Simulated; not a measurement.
# Bands, cutoff and cost in G0W0 for Bi2Te2Se (R-3m), part 2 of 2

Wanted: a G0W0 gap for Bi2Te2Se (R-3m) that is converged in bands and cutoff, or an estimate of the limit.

G0W0 on LDA, plane waves, PAW. Known limits of the many-body steps: not at the basis limit; model gap, bands may invert with spin-orbit coupling; mesh may overstate the screening; no spin-orbit coupling.

So far. Step 4 (1018 empty bands, screening to 190 eV): Against the run with 4×4×4 mesh, 473 empty bands, screening to 114 eV, the gap moves by +0.05 eV.

### 5. Changing the frequency model: 4×4×4 mesh, 1018 empty bands, screening to 190 eV, plasmon pole

A plasmon pole stands in for the full frequency dependence of the screening; this run shows what that costs in accuracy.

Input file input.yaml:

```yaml
crystal:
  lattice:
    - [2.1609687617, 1.2476358963, 10.5855712543]
    - [-2.1609687617, 1.2476358963, 10.5855712543]
    - [0.0, -2.4952717926, 10.5855712543]
  atoms:
    - { symbol: Bi, position: [0.60827876, 0.60827876, 0.60827876] }
    - { symbol: Bi, position: [0.39172124, 0.39172124, 0.39172124] }
    - { symbol: Te, position: [0.21959513, 0.21959513, 0.21959513] }
    - { symbol: Te, position: [0.78040487, 0.78040487, 0.78040487] }
    - { symbol: Se, position: [0.0, 0.0, 0.0] }
kpoints:
  mp_grid: { grid: [4, 4, 4] }
hamiltonian:
  xc: lda
scf:
  occupations: { method: fixed }
gw:
  n_empty_bands: 1018
  ecut_chi: 190.0
  qp_bands: [v2, c2]
  qp_kpoints: band_edges
  screening: { model: godby_needs }
```

The run is started by

```bash
$ dft run input.yaml --threads 3 --pin off --max-ram 92160MiB --backend cuda --events-out ev --progress --plain --runs-dir out --devices 1 --max-vram 13GiB  # rebuilt from the run's record
```

Numbers of over 12 decimals in the logs are rounded to 6 here.

The program printed:

```text
GPUs: using 1 of 1 available (devices: 1).
[...]
GPU FFT provider: cuFFT
GPU libraries: cuBLAS 13.8.2, cuFFT 12.4.0, cuSOLVER 12.3.4
Crystal: 5 atoms, lattice volume = 171.239 Å³
Basis set: ecut = 420 eV, 3335 PW (Γ)
Bands: 47, of which v1, the nominal top of the filled ones, is band 39 counted from 1 (38 counted from 0)
Symmetry: 12 space group operations
[...]
k-points: 13 of 64
[...]
1    41      9.7167   -10.2793    -3.5761   -14.0300  0.7877     9.8914     9.8912  root
[...]
12    38      6.9529   -15.7977     1.0877   -14.3594  0.7753     6.6015     6.6023  root
    12    39      7.0980   -14.6016     0.3281   -14.0702  0.7846     6.8945     6.8948  root
    12    40      8.4449   -10.1941    -3.1639   -13.4913  0.7882     8.5783     8.5782  root
    12    41      9.1672   -10.2183    -3.3823   -13.7418  0.7886     9.3085     9.3083  root
[key lines of the parts left out:]
SCF converged after 8 iterations
Free energy (F): -43210.629585 eV
Fermi energy:    7.648155 eV
```

Wall time 4.2 min (1 × NVIDIA H100 80GB HBM3 (shared by 6 runs) with 3 threads of AMD EPYC 7R13 (Zen 3), shared host); peak memory 7.7 GiB.

This step gave:

* bands summed: 1057
* plasmon-pole fit frequency: 25.06 eV
* RPA ε∞ on this mesh (eigenvalues): 24.32, 29.97, 29.97
* plane waves in the screening matrix: 1001
* G0W0 gap on the mesh: 0.7724 eV
* k of the valence top: 0, 0, 0
* k of the conduction bottom: 0, 0, 0
* starting gap on the mesh: 0.3676 eV
* least direct G0W0 gap on the computed points: 0.7724 eV

Against the run with 4×4×4 mesh, 1018 empty bands, screening to 190 eV, the gap moves by −0.016 eV.

### 6. Changing the files and raising the bands: 4×4×4 mesh, 1509 empty bands, screening to 247 eV, hard PAW files

Other atomic data (hard PAW) test the pseudisation: the cutoff goes from 420 to 640 eV and the valence electrons from 78 to 94, which opens shells that were frozen. Bands and screening cutoff change too, so the step is no clean test of the files.

Edit input.yaml of step 5 so:

```diff
@@ -15,2 +15,3 @@
   xc: lda
+  pseudopotentials: { kind: paw, source: dft }
 scf:
@@ -18,6 +19,6 @@
 gw:
-  n_empty_bands: 1018
-  ecut_chi: 190.0
+  n_empty_bands: 1509
+  ecut_chi: 247.0
   qp_bands: [v2, c2]
   qp_kpoints: band_edges
-  screening: { model: godby_needs }
+  screening: { model: contour_deformation }
```

The program printed:

```text
GPUs: using 1 of 1 available (devices: 1).
[...]
GPU FFT provider: cuFFT
GPU libraries: cuBLAS 13.8.2, cuFFT 12.4.0, cuSOLVER 12.3.4
Crystal: 5 atoms, lattice volume = 171.239 Å³
Basis set: ecut = 640 eV, 6259 PW (Γ)
Bands: 57, of which v1, the nominal top of the filled ones, is band 47 counted from 1 (46 counted from 0)
Symmetry: 12 space group operations
[...]
k-points: 13 of 64
[...]
11    47      7.9333   -15.5017     0.6872   -14.4362  0.7450     7.5811     7.5550  root ?
[...]
12    46      7.9061   -15.7872     1.0354   -14.3478  0.7337     7.5001     7.5021  root
    12    47      8.0513   -14.5907     0.2723   -14.0555  0.7413     7.7926     7.7884  root
    12    48      9.3969   -10.1753    -3.2649   -13.4691  0.7536     9.4258     9.4258  root
    12    49     10.1220   -10.1912    -3.4559   -13.7129  0.7540    10.1878    10.1878  root
[key lines of the parts left out:]
SCF converged after 10 iterations
Free energy (F): -50563.513663 eV
Fermi energy:    8.599072 eV
```

Run time: 8.8 min. Hardware: 1 × NVIDIA H100 80GB HBM3 (shared by 6 runs) with 3 threads; peak memory 8.8 GiB.

This step gave:

* bands summed: 1556
* RPA ε∞ on this mesh (eigenvalues): 24.11, 29.95, 29.95
* plane waves in the screening matrix: 1527
* G0W0 gap on the mesh: 0.7868 eV
* k of the valence top: 0, 0, 0
* k of the conduction bottom: 0, 0, 0
* starting gap on the mesh: 0.3698 eV
* least direct G0W0 gap on the computed points: 0.7868 eV

Against the run with 4×4×4 mesh, 1018 empty bands, screening to 190 eV, the gap moves by −0.002 eV.

### 7. The runs together

Times are wall times on 1 × NVIDIA H100 80GB HBM3 (shared by 6 runs) with 3 threads of AMD EPYC 7R13 (Zen 3), shared host, good to a factor of about two.

| mesh | files | frequency | bands summed | cutoff (eV) | start (eV) | G0W0 (eV) | time | host memory (GiB) |
| --- | --- | --- | --- | --- | --- | --- | --- | --- |
| 4×4×4 | default PAW | contour deformation | 206 | 57 | 0.368 | 0.640 | 36 s | 1.4 |
| 4×4×4 | default PAW | contour deformation | 512 | 114 | 0.368 | 0.741 | 1.8 min | 2.1 |
| 4×4×4 | default PAW | contour deformation | 1057 | 190 | 0.368 | 0.788 | 2.9 min | 4.2 |
| 4×4×4 | default PAW | plasmon pole | 1057 | 190 | 0.368 | 0.772 | 4.2 min | 7.7 |
| 4×4×4 | hard PAW | contour deformation | 1556 | 247 | 0.370 | 0.787 | 8.8 min | 8.8 |

How the two edges are built up, in eV (the quasiparticle level is the starting level plus Σx plus Σc less Vxc):

| run | edge | start | Σx | Σc | Vxc | Z | QP |
| --- | --- | --- | --- | --- | --- | --- | --- |
| 206 bands | valence top | 7.65 | -14.94 | 0.53 | -14.70 | 0.76 | 7.94 |
| 206 bands | conduction bottom | 8.02 | -9.86 | -2.65 | -13.07 | 0.78 | 8.58 |
| 512 bands | valence top | 7.65 | -14.94 | 0.16 | -14.70 | 0.76 | 7.56 |
| 512 bands | conduction bottom | 8.02 | -9.86 | -2.92 | -13.07 | 0.78 | 8.30 |
| 1057 bands | valence top | 7.65 | -14.94 | -0.04 | -14.70 | 0.76 | 7.37 |
| 1057 bands | conduction bottom | 8.02 | -9.86 | -3.07 | -13.07 | 0.78 | 8.15 |

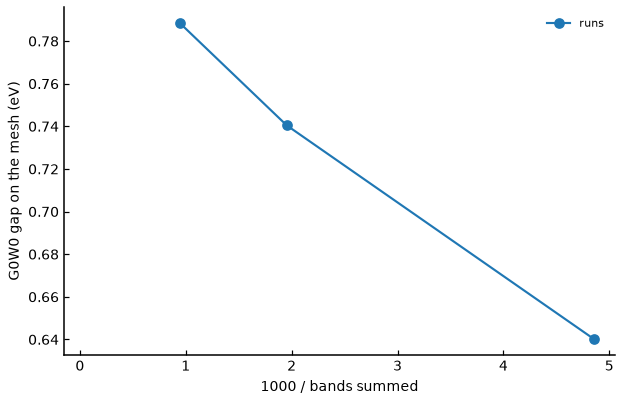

The gap against one over the number of bands.

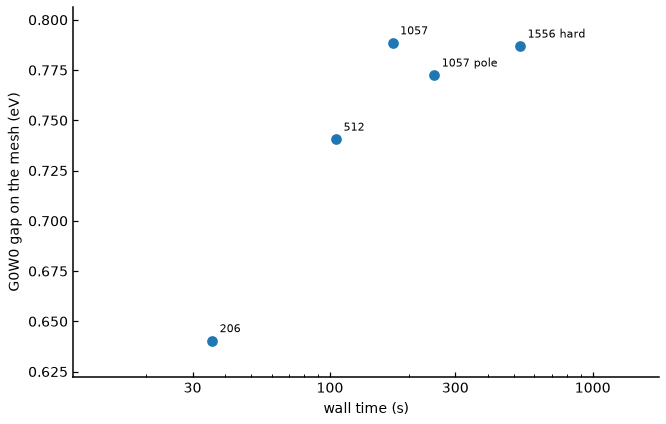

Result against wall time.

### 8. Outcome

| Property | Result |
| --- | --- |
| 206 bands, 57 eV | 0.640 eV |
| 512 bands, 114 eV | 0.741 eV |
| 1057 bands, 190 eV | 0.788 eV |
| mesh and start | 4×4×4, LDA |

What this shows: From 206 to 1057 bands the gap moves by +0.15 eV while the time grows 4.9-fold. Σc changes by −0.57 eV at the valence top and −0.42 eV at the conduction bottom, so the levels themselves move more than the gap between them. The plasmon-pole model gives −0.02 eV against contour deformation, 4 % of the correction, and saved no time in this program. With hard PAW files and 1556 bands the gap is 0.79 eV. Where an edge is built on 6p states of lead, bismuth or thallium, scalar-relativistic gaps usually stand too wide, by a few tenths to over one eV. With atoms this heavy and so narrow a gap, spin-orbit coupling can invert the bands. These scalar-relativistic gaps are then model values, not to be set against experiment, and a spin-orbit change taken from DFT can't simply be added. The RPA ε∞ on this mesh reaches over 25; with a narrow direct gap a coarse mesh can overstate it, and the correction is then too small. The program marks a band-edge row as in doubt, so the gap is less sure than its digits.

[Paths, hosts, dates, memory and timing lines, banners, echoed tables and standing remarks are left out of the program output.]

[Logs are printed without paths, hosts, clocks, repeated set-up lines and the standing remarks that a program may print on its own settings, such as how far it seeks lower states.]

[Runs of the session that timed out or met a known fault of the program may be left out.]

[Cells called generated may have been cut or substituted from an entry of the Crystallography Open Database or the Materials Project.]

[Hosts, paths, dates, database ids (printed as entryN), source tags and the programs' standing remarks are cut or masked in the printed files.]
